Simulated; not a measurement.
# Which transitions make the dielectric constant of PbTe?

PbTe (space group Fm3̄m, No. 225); a = 6.462 Å. The response was computed with r²SCAN, from independent transitions between the bands, on a mesh of 8 × 8 × 8 k-points, with Gaussian lines of 0.25 eV full width.

By the Kramers–Kronig relation, ε₂ at all energies fixes ε₁ at zero, which with the ions held still is ε∞.

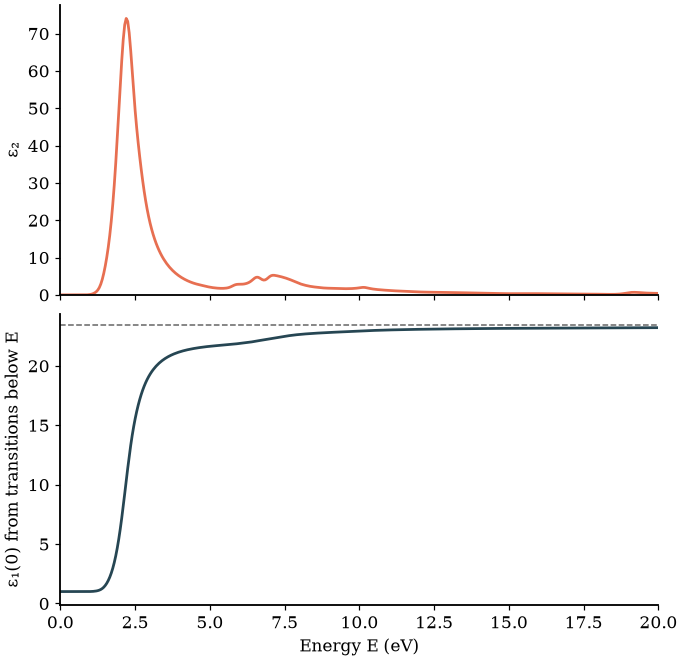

The lower curve adds up the transitions by ε₁(0) = 1 + (2/π) ∫ ε₂(E)/E dE, from zero to the energy on the axis. The dashed line marks where the run's own curve of ε₁ starts, 23.46. Half of what exceeds 1 is reached at 2.3 eV; transitions above 8 eV add 0.81. The integral ends at 23.21, so a small part comes from transitions beyond the plot. Weighted with E instead of 1/E, the same integral counts electrons: up to 20 eV it comes to 11.6 electrons for each PbTe.

Without local fields ε∞ as a rule comes out larger than with them. r²SCAN as a rule gives too small a gap, while the missing spin–orbit coupling, sizeable for Pb and Te, as a rule widens it.

Cost of the run (SCF and optical response, r2SCAN, TePb, 2 atoms, k-mesh 6×6×6, cutoff 500 eV, dense mesh 8×8×8): 22 s of wall time on 4 threads of AMD EPYC 9R14 (Zen 4), shared host.
